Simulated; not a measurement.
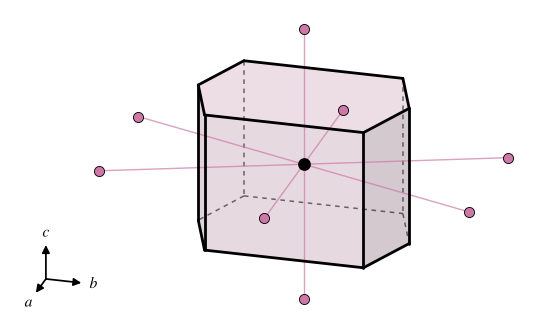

Crystal: CaGa, coordinates from a relaxation in a fixed cell with DFT PBE, scalar-relativistic, plane waves, PAW. The Wigner–Seitz cell of the crystal's lattice, with lines to the lattice points that define its faces. All values are computed from the atomic coordinates in the standard setting (tolerance 0.002 Å).

a = 4.250 Å, b = 11.333 Å, c = 4.328 Å, α = 90.00°, β = 90.00°, γ = 90.00°; space group Cmcm, No. 63.

Which of Fedorov's five parallelohedra is it?

A hexagonal prism: 8 faces (6 with 4 edges, 2 with 6 edges), 18 edges, 12 vertices. Its volume is that of the primitive cell, 104.2 Å³.

Which lattice vectors do the faces bisect?

| example | length (Å) | faces | edges of each | area (Å²) |
| --- | --- | --- | --- | --- |
| a | 4.25 | 2 | 4 | 21.1 |
| c | 4.33 | 2 | 6 | 24.1 |
| 1/2 a + 1/2 b | 6.05 | 4 | 4 | 9.8 |

Time and hardware: the PBE relaxation behind this (4 atoms in its input) took 92 s of wall time on one thread (processor not recorded). The program was a development build.
